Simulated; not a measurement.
# Structure of RbPO₃

RbPO₃ in the orthorhombic space group Pnma, with a = 4.524 Å, b = 6.116 Å and c = 12.797 Å. The picture shows the structure after relaxing cell and atoms with r²SCAN.

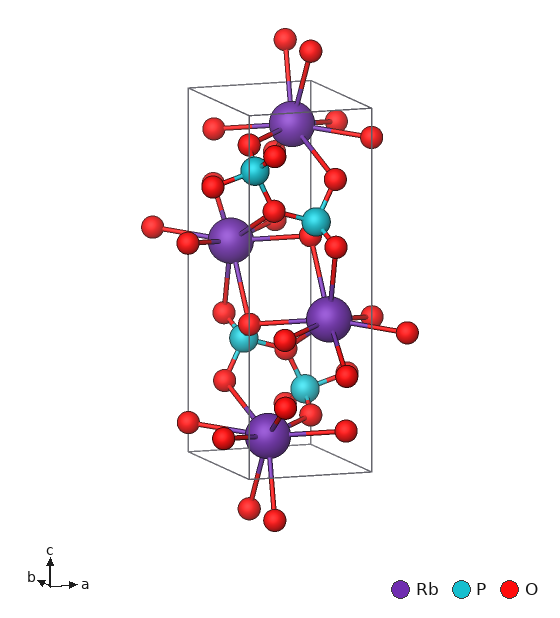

The frame is the conventional cell. Atoms beyond the cell are drawn where they complete the neighbours of those inside.

Each Rb has eight O neighbours, six at 2.87–3.04 Å and two at 3.44 Å. Around each P lie four O, at the corners of a distorted tetrahedron, two at 1.49 Å and two at 1.61–1.62 Å. The PO₄ tetrahedra share corners with one another. Taken together, the bonds run through the whole crystal in three dimensions.

With 4 formula units in a cell of 354.0 Å³ the density is 3.09 g/cm³. The run says nothing on whether this crystal structure is the stable one.

Cost of the run (cell relaxation, r2SCAN, RbPO3, 20 atoms, k-mesh 6×5×3, cutoff 500 eV): 3.3 min of wall time on 2 threads of Arm Neoverse V2, shared host.
